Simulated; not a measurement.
# Geometry relaxation, with input and output: Si6O (part 1 of 3)

System: Si6O (slab, 7 atoms in the cell).
Method: DFT PBE, scalar-relativistic, plane waves, PAW, spin-polarised.

The structure derives from a Materials Project entry. The input holds or restrains some coordinates. Forces given for the steps count only the free coordinates. Figures and captions count atoms from 1; the log counts them from 0 in places.

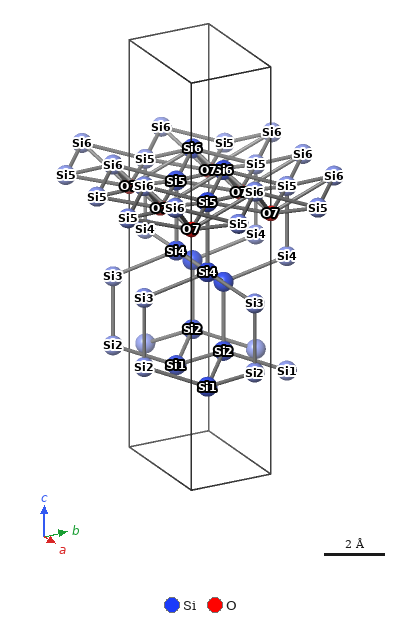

Fig. 1: The input geometry (ball-and-stick view of the 2 × 1 repeat of the cell, with the vacuum cut short, seen slightly off an axis; neighbours outside the cell are drawn fainter; atoms are numbered from 1 in the order of the input). An atom can appear more than once, as a periodic image. Near neighbours in the periodic cell (some may lie outside the picture): Si has 3 Si at 2.36 Å; Si has 4 Si at 2.35 to 2.41 Å; Si has 3 O at 2.28 Å and 4 Si at 2.32 to 2.41 Å; Si has 3 O at 2.52 Å and 3 Si at 2.32 Å; O has 6 Si at 2.28 to 2.52 Å.

### Input file
```yaml
crystal:
  lattice:
    - [3.8512806261, 0.0, 0.0]
    - [-1.9256403131, 3.3353068593, 0.0]
    - [0.0, 0.0, 22.5327139716]
  atoms:
    - { symbol: Si, position: [0.6666666667, 0.3333333333, 0.1775196723] }
    - { symbol: Si, position: [0.3333333333, 0.6666666667, 0.213073034] }
    - { symbol: Si, position: [0.3333333333, 0.6666666667, 0.3187592658] }
    - { symbol: Si, position: [0.6666666667, 0.3333333333, 0.3526875901] }
    - { symbol: Si, position: [0.6666666667, 0.3333333333, 0.4598337302] }
    - { symbol: Si, position: [0.3333333333, 0.6666666667, 0.4896309422] }
    - { symbol: O, position: [1.0, 1.0, 0.4373320552], spin: 2.0 }
basis:
  ecutwfc: 420
kpoints:
  mp_grid: { grid: [9, 9, 1] }
hamiltonian:
  xc: pbe
scf:
  occupations: { method: gaussian, width: 0.05 }
output:
  forces: true
  eigenvalues: true
  populations: true
magnetization:
  spin_polarized: true
relax:
  adjacent_minimum: "off"
  f_tol: 0.025
  max_steps: 16
  constraints: [{ sites: [0, 1, 2, 3, 4, 5] }, { sites: [6], fix: xy }]
efield:
  axis: 3
  dipole_correction: true
  ramp_width: 0.04
```

Machine: 1 thread of AMD EPYC (Zen 5), 64 GiB of memory available, shared host.

Command:
```bash
dft run input.yaml --threads 1 --pin off --max-ram 3072MiB --backend cpu --events-out ev --progress --plain --runs-dir out
```

### Output
```
Engine: dft, x86_64-unknown-linux-gnu
Pseudopotentials: kind: paw
Pseudopotential: Si, paw, valence charge 4, recommended cutoff 420 eV (normal), Si.paw
Pseudopotential: O, paw, valence charge 6, recommended cutoff 420 eV (normal), O.paw
Functional definition: PBE
  parameter kappa = 0.804
  parameter beta = 0.06672455060314922
  exchange = pbe_x(kappa = kappa, mu = beta*pi^2/3)
  correlation = pbe_c(beta = beta)
Crystal: 7 atoms, lattice volume = 289.437 Å³
Basis set: ecut = 420 eV, 5667 PW (Γ), exchange–correlation on 54×54×320 points (8 copies of the dense FFT grid, shifted against one another)
Bands: 23, of which v1, the nominal top of the filled ones, is band 15 counted from 1 (14 counted from 0)
Symmetry: 6 space group operations
k-points: 12 of 81 (time reversal used)
Non-local potential: Si, projectors of the file, l = 0: 2, l = 1: 2, l = 2: 2
Non-local potential: O, projectors of the file, l = 0: 2, l = 1: 2, l = 2: 1
PAW form: soft (Blöchl's): semilocal exchange-correlation on the pseudo side does not see the compensation charge
PAW one-centre angular grid: Si, 110 points (default); XC on 64 Gauss nodes
PAW one-centre angular grid: O, 110 points (default); XC on 64 Gauss nodes
Initial density: superposition of atomic densities (neutral atoms: chi_scale 0, normalization atom)
Starting moments: Σ|m| = 2 μB on 1 of 7 sites
Initial wavefunctions: pseudopotential atomic-orbital guess
Functional: x = pbe(κ = 0.804, μ = 0.2195149727645171), c = pbe(β = 0.06672455060314922)
SCF iter   1: F=—  HF=-4378.145535 eV  |F-HF|=—  |Δ(HF+E_count)|=         —  Δρ=5.22e-2 (↑1.87e-2 ↓5.22e-2)  dr2=2.51e1  dr2_m=2.14e0  M=0.162 μB ∫|m|=0.611 μB  β_m=0.30  ethr=3.10e-3  p=0.000 e·Å  D=6.41e-7 V/Å  ΔV_dip=-0.00 eV  dr2_dipole=5.02e0  V_vac-E_F(+/−)=6.55/6.55 eV  ⟨swp⟩=10.2  Hψ=3994  notcnv=0  defer=3
efield: sawtooth ramp at fractional position 0.8136 (placed from the atoms, in the widest stretch of the axis that holds none; the zero of the levels goes with the place), width 0.0400; the density the first Hamiltonian is built on has a dipole p = 0.000 e·Å; the dipole correction subtracts the counter field D = 6.41e-7 V/Å, which shifts the + side's vacuum level by -0.00 eV against the − side's; the planar-averaged density in the ramp window peaks in size at 1.0e-6 e/Å³
preconditioner: auto → LDOS  [metal: Δε(μ)=0.012 eV  Ē_g=8.042 eV  σ=0.050 eV  W_gap=0.13  n_scr=12 (ndim 8)  ℏωp=11.5 eV  f_vac=0.493  D(μ)=2.57/eV (n_scr^D=8)]
spin=Collinear: LDOS preconditioning applied to the charge; magnetization (m = ρ↑ − ρ↓) channel mixes plain (no charge-response kernel on spin).
SCF iter   2: F=—  HF=-4377.469469 eV  |F-HF|=—  |Δ(HF+E_count)|=   6.76e-1  Δρ=3.34e-2 (↑1.24e-2 ↓3.34e-2)  dr2=1.16e1  dr2_m=8.66e-1  M=0.490 μB ∫|m|=0.682 μB  β_m=0.30  ethr=3.10e-3  p=0.024 e·Å  D=1.52e-2 V/Å  ΔV_dip=-0.34 eV  dr2_dipole=2.47e0  V_vac-E_F(+/−)=5.76/6.11 eV  ⟨swp⟩=2.3  Hψ=1027  notcnv=0  defer=46  κ⁻¹=1.0e0(r=1)
SCF iter   3: F=—  HF=-4376.815142 eV  |F-HF|=—  |Δ(HF+E_count)|=   6.54e-1  Δρ=1.79e-2 (↑1.79e-2 ↓8.09e-3)  dr2=1.98e0  dr2_m=3.52e-1  M=0.474 μB ∫|m|=0.715 μB  β_m=0.30  ethr=3.10e-3  p=0.069 e·Å  D=4.30e-2 V/Å  ΔV_dip=-0.97 eV  dr2_dipole=4.56e-1  V_vac-E_F(+/−)=4.17/5.13 eV  ⟨swp⟩=3.4  Hψ=1199  notcnv=0  defer=44  κ⁻¹=2.2e-3(r=2)
SCF iter   4: F=—  HF=-4376.885930 eV  |F-HF|=—  |Δ(HF+E_count)|=   7.08e-2  Δρ=1.21e-2 (↑8.65e-3 ↓1.21e-2)  dr2=8.35e-1  dr2_m=2.58e-1  M=0.398 μB ∫|m|=0.660 μB  β_m=0.30  ethr=3.10e-3  p=0.056 e·Å  D=3.50e-2 V/Å  ΔV_dip=-0.79 eV  dr2_dipole=2.55e-1  V_vac-E_F(+/−)=4.61/5.40 eV  ⟨swp⟩=2.3  Hψ=863  notcnv=0  defer=47  κ⁻¹=7.5e-4(r=3)
SCF iter   5: F=—  HF=-4376.939715 eV  |F-HF|=—  |Δ(HF+E_count)|=   5.38e-2  Δρ=9.76e-3 (↑6.51e-3 ↓9.76e-3)  dr2=3.05e-1  dr2_m=1.70e-1  M=0.302 μB ∫|m|=0.613 μB  β_m=0.30  ethr=2.78e-3  p=0.054 e·Å  D=3.40e-2 V/Å  ΔV_dip=-0.77 eV  dr2_dipole=5.90e-2  V_vac-E_F(+/−)=4.42/5.19 eV  ⟨swp⟩=1.8  Hψ=548  notcnv=0  defer=47  κ⁻¹=2.8e-4(r=4)
SCF iter   6: F=—  HF=-4376.963491 eV  |F-HF|=—  |Δ(HF+E_count)|=   2.38e-2  Δρ=7.19e-3 (↑7.19e-3 ↓6.80e-3)  dr2=1.09e-1  dr2_m=1.27e-1  M=0.155 μB ∫|m|=0.550 μB  β_m=0.30  ethr=1.02e-3  p=0.057 e·Å  D=3.55e-2 V/Å  ΔV_dip=-0.80 eV  dr2_dipole=2.61e-2  V_vac-E_F(+/−)=4.20/5.00 eV  ⟨swp⟩=1.5  Hψ=539  notcnv=0  defer=47  κ⁻¹=1.9e-5(r=5)
SCF iter   7: F=—  HF=-4376.981448 eV  |F-HF|=—  |Δ(HF+E_count)|=   1.80e-2  Δρ=6.30e-3 (↑6.30e-3 ↓4.94e-3)  dr2=2.45e-2  dr2_m=8.28e-2  M=0.109 μB ∫|m|=0.538 μB  β_m=0.30  ethr=3.62e-4  p=0.059 e·Å  D=3.66e-2 V/Å  ΔV_dip=-0.83 eV  dr2_dipole=4.92e-4  V_vac-E_F(+/−)=4.00/4.83 eV  ⟨swp⟩=3.1  Hψ=760  notcnv=0  defer=48  κ⁻¹=5.5e-6(r=6)
SCF iter   8: F=—  HF=-4376.997415 eV  |F-HF|=—  |Δ(HF+E_count)|=   1.60e-2  Δρ=4.93e-3 (↑4.93e-3 ↓4.34e-3)  dr2=8.45e-3  dr2_m=5.62e-2  M=0.060 μB ∫|m|=0.537 μB  β_m=0.36  ethr=8.17e-5  p=0.056 e·Å  D=3.53e-2 V/Å  ΔV_dip=-0.79 eV  dr2_dipole=1.77e-3  V_vac-E_F(+/−)=3.99/4.78 eV  ⟨swp⟩=1.6  Hψ=668  notcnv=0  defer=48
Mixer restart at iter 8: flushing history
spin-set hold released at iteration 8 (site moments contracting): the magnetisation degrees of freedom join the quasi-Newton model from the next iteration; the mixer history was flushed
SCF iter   9: F=—  HF=-4377.013763 eV  |F-HF|=—  |Δ(HF+E_count)|=   1.63e-2  Δρ=4.28e-3 (↑4.28e-3 ↓3.44e-3)  dr2=1.13e-2  dr2_m=3.90e-2  M=-0.046 μB ∫|m|=0.543 μB  β_m=0.65  ethr=2.82e-5  p=0.055 e·Å  D=3.41e-2 V/Å  ΔV_dip=-0.77 eV  dr2_dipole=5.46e-4  V_vac-E_F(+/−)=4.00/4.77 eV  ⟨swp⟩=2.3  Hψ=874  notcnv=0  defer=48
density mixer auto → msr1: a metal under ldos (density of states about μ 1.09 of a free-electron gas's, 12 screened modes)
SCF iter  10: F=—  HF=-4377.039770 eV  |F-HF|=—  |Δ(HF+E_count)|=   2.60e-2  Δρ=3.35e-3 (↑3.35e-3 ↓2.45e-3)  dr2=3.07e-2  dr2_m=2.18e-2  M=-0.309 μB ∫|m|=0.628 μB  β_m=0.47  ethr=2.82e-5  p=0.052 e·Å  D=3.25e-2 V/Å  ΔV_dip=-0.73 eV  dr2_dipole=9.16e-3  V_vac-E_F(+/−)=4.02/4.75 eV  ⟨swp⟩=2.2  Hψ=980  notcnv=0  defer=48
SCF iter  11: F=—  HF=-4377.110735 eV  |F-HF|=—  |Δ(HF+E_count)|=   7.10e-2  Δρ=1.84e-3 (↑1.33e-3 ↓1.84e-3)  dr2=6.08e-3  dr2_m=6.31e-3  M=-0.771 μB ∫|m|=0.926 μB  β_m=0.72  ethr=2.82e-5  p=0.051 e·Å  D=3.21e-2 V/Å  ΔV_dip=-0.72 eV  dr2_dipole=1.28e-3  V_vac-E_F(+/−)=4.09/4.82 eV  ⟨swp⟩=3.5  Hψ=1448  notcnv=0  defer=48
SCF iter  12: F=—  HF=-4377.116313 eV  |F-HF|=—  |Δ(HF+E_count)|=   5.58e-3  Δρ=8.25e-4 (↑7.37e-4 ↓8.25e-4)  dr2=2.65e-3  dr2_m=1.33e-3  M=-0.795 μB ∫|m|=0.947 μB  β_m=0.66  ethr=2.03e-5  p=0.057 e·Å  D=3.55e-2 V/Å  ΔV_dip=-0.80 eV  dr2_dipole=3.41e-4  V_vac-E_F(+/−)=3.99/4.79 eV  ⟨swp⟩=3.2  Hψ=1299  notcnv=0  defer=48
SCF iter  13: F=—  HF=-4377.119176 eV  |F-HF|=—  |Δ(HF+E_count)|=   2.86e-3  Δρ=3.02e-4 (↑3.02e-4 ↓2.97e-4)  dr2=1.96e-4  dr2_m=2.22e-4  M=-0.782 μB ∫|m|=0.936 μB  β_m=0.80  ethr=8.84e-6  p=0.052 e·Å  D=3.24e-2 V/Å  ΔV_dip=-0.73 eV  dr2_dipole=2.29e-5  V_vac-E_F(+/−)=4.04/4.77 eV  ⟨swp⟩=2.4  Hψ=862  notcnv=0  defer=48
SCF iter  14: F=—  HF=-4377.119678 eV  |F-HF|=—  |Δ(HF+E_count)|=   5.02e-4  Δρ=2.13e-4 (↑1.56e-4 ↓2.13e-4)  dr2=1.46e-4  dr2_m=8.21e-5  M=-0.776 μB ∫|m|=0.926 μB  β_m=0.71  ethr=6.54e-7  p=0.054 e·Å  D=3.35e-2 V/Å  ΔV_dip=-0.75 eV  dr2_dipole=4.20e-5  V_vac-E_F(+/−)=4.03/4.78 eV  ⟨swp⟩=3.2  Hψ=1080  notcnv=0  defer=48
SCF iter  15: F=—  HF=-4377.119764 eV  |F-HF|=—  |Δ(HF+E_count)|=   8.61e-5  Δρ=5.95e-5 (↑3.70e-5 ↓5.95e-5)  dr2=4.59e-5  dr2_m=5.15e-6  M=-0.777 μB ∫|m|=0.926 μB  β_m=0.76  ethr=4.87e-7  p=0.053 e·Å  D=3.30e-2 V/Å  ΔV_dip=-0.74 eV  dr2_dipole=1.57e-5  V_vac-E_F(+/−)=4.03/4.77 eV  ⟨swp⟩=2.1  Hψ=796  notcnv=0  defer=48
SCF iter  16: F=—  HF=-4377.119773 eV  |F-HF|=—  |Δ(HF+E_count)|=   8.97e-6  Δρ=2.84e-5 (↑2.84e-5 ↓2.40e-5)  dr2=1.71e-5  dr2_m=1.14e-6  M=-0.778 μB ∫|m|=0.926 μB  β_m=0.88  ethr=1.53e-7  p=0.053 e·Å  D=3.30e-2 V/Å  ΔV_dip=-0.74 eV  dr2_dipole=7.04e-6  V_vac-E_F(+/−)=4.03/4.77 eV  ⟨swp⟩=2.2  Hψ=763  notcnv=0  defer=48
SCF iter  17: F=—  HF=-4377.119772 eV  |F-HF|=—  |Δ(HF+E_count)|=   1.46e-6  Δρ=3.15e-5 (↑2.35e-5 ↓3.15e-5)  dr2=7.53e-6  dr2_m=1.75e-6  M=-0.777 μB ∫|m|=0.925 μB  β_m=0.93  ethr=5.21e-8  p=0.053 e·Å  D=3.29e-2 V/Å  ΔV_dip=-0.74 eV  dr2_dipole=1.80e-6  V_vac-E_F(+/−)=4.03/4.77 eV  ⟨swp⟩=16.4  Hψ=3491  notcnv=0
SCF iter  18: F=—  HF=-4377.119776 eV  |F-HF|=—  |Δ(HF+E_count)|=   3.99e-6  Δρ=1.60e-5 (↑1.44e-5 ↓1.60e-5)  dr2=5.30e-7  dr2_m=5.91e-7  M=-0.778 μB ∫|m|=0.925 μB  β_m=0.97  ethr=2.51e-8  p=0.053 e·Å  D=3.29e-2 V/Å  ΔV_dip=-0.74 eV  dr2_dipole=1.26e-7  V_vac-E_F(+/−)=4.03/4.77 eV  ⟨swp⟩=6.9  Hψ=2350  notcnv=0
SCF iter  19: F=-4377.119778 eV  HF=-4377.119778 eV  |F-HF|=1.07e-7  |Δ(HF+E_count)|=   2.33e-6  Δρ=3.23e-6 (↑3.23e-6 ↓2.70e-6)  dr2=1.58e-7  dr2_m=1.08e-8  M=-0.778 μB ∫|m|=0.926 μB  ethr=1.77e-9  p=0.053 e·Å  D=3.29e-2 V/Å  ΔV_dip=-0.74 eV  dr2_dipole=1.09e-8  V_vac-E_F(+/−)=4.03/4.77 eV  ⟨swp⟩=6.4  Hψ=2337  notcnv=0
SCF 1 converged in 19 iterations: F = -4377.119778 eV  dr2 = 1.58e-7
  greatest PAW one-centre occupation: 0.885 electrons in one spin orbital (limit 2), on the O atom at site 6 (counted from 0), in its partial waves of l = 0
relax step   1: F+E_penalty+E_count = -4377.11977774 eV  Δ(F+E_penalty+E_count) = +0.000e0 eV  max|allowed force component| = 7.194e-1 eV/Å  Δτ_max = 0.0000 Å  (19 SCF iters, dr2 threshold 1.56e-5 eV, accepted)
Initial density: handed on by an earlier stage of this run
Starting moments: Σ|m| = 2 μB on 1 of 7 sites; this step starts from the density that it was given
Initial wavefunctions: those handed on with the density
iter 1 solved again at ethr=2.75e-4 eV; its pass at ethr=3.10e-3 eV (dr2=8.25e-2 eV) is discarded
SCF iter   1: F=—  HF=-4376.999117 eV  |F-HF|=—  |Δ(HF+E_count)|=         —  Δρ=1.08e-2 (↑1.08e-2 ↓1.03e-2)  dr2=8.71e-2  dr2_m=2.69e-1  M=-0.775 μB ∫|m|=0.962 μB  β_m=1.20  ethr=2.75e-4  p=0.053 e·Å  D=3.29e-2 V/Å  ΔV_dip=-0.74 eV  dr2_dipole=1.92e-2  V_vac-E_F(+/−)=4.05/4.79 eV  ⟨swp⟩=2.0  Hψ=2503  notcnv=0  defer=48
efield: sawtooth ramp at fractional position 0.8136 (handed on by an earlier solve), width 0.0400; the density the first Hamiltonian is built on has a dipole p = 0.053 e·Å; the dipole correction subtracts the counter field D = 3.29e-2 V/Å, which shifts the + side's vacuum level by -0.74 eV against the − side's; the planar-averaged density in the ramp window peaks in size at 6.2e-7 e/Å³
preconditioner: auto → LDOS  [metal: Δε(μ)=0.027 eV  Ē_g=7.602 eV  σ=0.050 eV  W_gap=0.30  n_scr=12 (ndim 8)  ℏωp=11.5 eV  f_vac=0.509  D(μ)=3.02/eV (n_scr^D=8)]
spin=Collinear: LDOS preconditioning applied to the charge; magnetization (m = ρ↑ − ρ↓) channel mixes plain (no charge-response kernel on spin).
SCF iter   2: F=—  HF=-4377.201401 eV  |F-HF|=—  |Δ(HF+E_count)|=   2.02e-1  Δρ=2.48e-3 (↑2.48e-3 ↓2.31e-3)  dr2=4.31e-2  dr2_m=8.98e-4  M=-0.805 μB ∫|m|=0.879 μB  β_m=0.30  ethr=2.75e-4  p=0.050 e·Å  D=3.15e-2 V/Å  ΔV_dip=-0.71 eV  dr2_dipole=1.01e-2  V_vac-E_F(+/−)=4.07/4.78 eV  ⟨swp⟩=2.0  Hψ=997  notcnv=0  defer=48
density mixer auto → msr1: a metal under ldos (density of states about μ 0.90 of a free-electron gas's, 12 screened modes)
SCF iter   3: F=—  HF=-4377.198877 eV  |F-HF|=—  |Δ(HF+E_count)|=   2.52e-3  Δρ=1.72e-3 (↑1.72e-3 ↓1.64e-3)  dr2=2.38e-2  dr2_m=6.53e-4  M=-0.810 μB ∫|m|=0.878 μB  β_m=0.65  ethr=1.44e-4  p=0.049 e·Å  D=3.06e-2 V/Å  ΔV_dip=-0.69 eV  dr2_dipole=6.09e-3  V_vac-E_F(+/−)=4.09/4.78 eV  ⟨swp⟩=1.0  Hψ=520  notcnv=0  defer=50
SCF iter   4: F=—  HF=-4377.196967 eV  |F-HF|=—  |Δ(HF+E_count)|=   1.91e-3  Δρ=2.37e-4 (↑1.52e-4 ↓2.37e-4)  dr2=4.89e-4  dr2_m=3.95e-5  M=-0.826 μB ∫|m|=0.882 μB  β_m=0.74  ethr=7.94e-5  p=0.044 e·Å  D=2.78e-2 V/Å  ΔV_dip=-0.63 eV  dr2_dipole=2.27e-4  V_vac-E_F(+/−)=4.15/4.78 eV  ⟨swp⟩=2.4  Hψ=758  notcnv=0  defer=50
SCF iter   5: F=—  HF=-4377.196992 eV  |F-HF|=—  |Δ(HF+E_count)|=   2.41e-5  Δρ=9.01e-5 (↑4.75e-5 ↓9.01e-5)  dr2=4.77e-5  dr2_m=6.81e-6  M=-0.830 μB ∫|m|=0.884 μB  β_m=0.78  ethr=1.63e-6  p=0.043 e·Å  D=2.69e-2 V/Å  ΔV_dip=-0.61 eV  dr2_dipole=1.17e-5  V_vac-E_F(+/−)=4.17/4.77 eV  ⟨swp⟩=2.2  Hψ=837  notcnv=0  defer=48
iter 6 did not close the SCF: its close was put off for a magnetic moment that had not settled (scf_convergence_deferred on its scf_iter line)
SCF iter   6: F=-4377.197001 eV  HF=-4377.197000 eV  |F-HF|=1.13e-6  |Δ(HF+E_count)|=   7.96e-6  Δρ=2.24e-5 (↑2.09e-5 ↓2.24e-5)  dr2=1.42e-6  dr2_m=1.04e-6  M=-0.832 μB ∫|m|=0.885 μB  β_m=0.89  ethr=1.08e-7  p=0.042 e·Å  D=2.65e-2 V/Å  ΔV_dip=-0.60 eV  dr2_dipole=6.42e-9  V_vac-E_F(+/−)=4.18/4.77 eV  ⟨swp⟩=13.9  Hψ=3259  notcnv=0
iter 7 did not close the SCF: its close was put off for a magnetic moment that had not settled (scf_convergence_deferred on its scf_iter line)
SCF iter   7: F=-4377.197001 eV  HF=-4377.197002 eV  |F-HF|=5.74e-7  |Δ(HF+E_count)|=   2.14e-6  Δρ=9.26e-6 (↑9.26e-6 ↓5.78e-6)  dr2=6.06e-7  dr2_m=1.24e-7  M=-0.833 μB ∫|m|=0.885 μB  β_m=0.94  ethr=4.72e-9  p=0.042 e·Å  D=2.64e-2 V/Å  ΔV_dip=-0.59 eV  dr2_dipole=1.93e-7  V_vac-E_F(+/−)=4.18/4.77 eV  ⟨swp⟩=4.9  Hψ=1944  notcnv=0
SCF iter   8: F=-4377.197002 eV  HF=-4377.197002 eV  |F-HF|=7.77e-8  |Δ(HF+E_count)|=   1.27e-7  Δρ=3.88e-6 (↑2.30e-6 ↓3.88e-6)  dr2=1.25e-7  dr2_m=1.44e-8  M=-0.833 μB ∫|m|=0.885 μB  ethr=2.02e-9  p=0.042 e·Å  D=2.63e-2 V/Å  ΔV_dip=-0.59 eV  dr2_dipole=1.95e-8  V_vac-E_F(+/−)=4.18/4.77 eV  ⟨swp⟩=2.7  Hψ=1712  notcnv=0
SCF 2 converged in 8 iterations: F = -4377.197002 eV  dr2 = 1.25e-7
  greatest PAW one-centre occupation: 0.884 electrons in one spin orbital (limit 2), on the O atom at site 6 (counted from 0), in its partial waves of l = 0
relax step   2: F+E_penalty+E_count = -4377.19700178 eV  Δ(F+E_penalty+E_count) = -7.722e-2 eV  max|allowed force component| = 3.199e-1 eV/Å  Δτ_max = 0.1526 Å  (8 SCF iters, dr2 threshold 3.23e-5 eV, accepted)
```

The PBE relaxation behind this (7 atoms in its input) needed 28 s (wall time) on one thread of AMD EPYC 9R45 (Zen 5). The machine was shared with other jobs. The program was a development build.
